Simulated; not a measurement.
# Phonon dispersion of CaSi₂

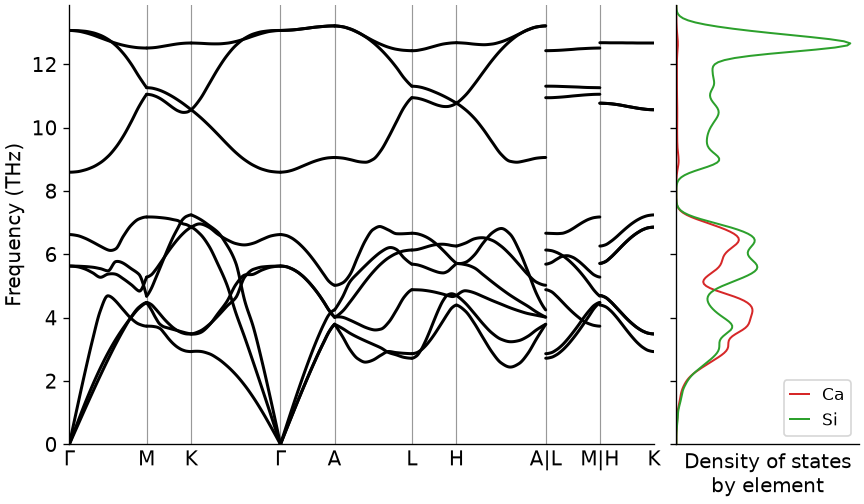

CaSi₂ in the trigonal space group P3̄m1; a = 3.876 Å and c = 4.792 Å. Frequencies computed with PBEsol from force constants that density-functional perturbation theory gave on 3 × 3 × 2 wavevectors (a plane-wave cutoff of 420 eV and 9 × 9 × 6 k-points), at the computed lattice constants. The density of states beside it is slightly smoothed.

The highest frequency on these lines is 13.21 THz, at A. Between 7.25 and 8.60 THz there are no modes; this gap parts the lower 6 branches from the upper 3. Si takes the larger part on both sides of the gap: about 50 % under it and nearly 100 % over it. Next to Γ, towards M, the slopes of the three acoustic branches are 3.7, 4.3 and 7.6 km/s; these are the speeds of sound in that direction. At 300 K the thermal energy kT corresponds to 6.25 THz; the harmonic heat capacity then reaches 89 % of the classical 3R per mole of atoms. The zero-point energy comes to 43 meV per atom.

| point | frequencies (THz) |
| --- | --- |
| Γ | 0.00 (3×), 5.63 (2×), 6.63, 8.60, 13.07 (2×) |
| M | 3.73, 4.47, 4.48, 4.68, 5.28, 7.18, 11.06, 11.26, 12.52 |
| K | 2.93, 3.49 (2×), 6.86 (2×), 7.25, 10.57 (2×), 12.68 |
| A | 3.79 (2×), 4.02 (2×), 4.25, 5.02, 9.06, 13.21 (2×) |
| L | 2.72, 2.86, 4.88, 5.69, 6.14, 6.67, 10.95, 11.31, 12.43 |
| H | 4.40, 4.70 (2×), 5.71 (2×), 6.26, 10.77 (2×), 12.68 |

Cost of the run (DFPT phonons and electron-phonon coupling, PBEsol, CaSi2, 3 atoms, k-mesh 9×9×6, cutoff 420 eV, q-mesh 3×3×2, dense mesh 12×12×8): 8.1 min of wall time on 4 threads of Arm Neoverse V1, shared host.
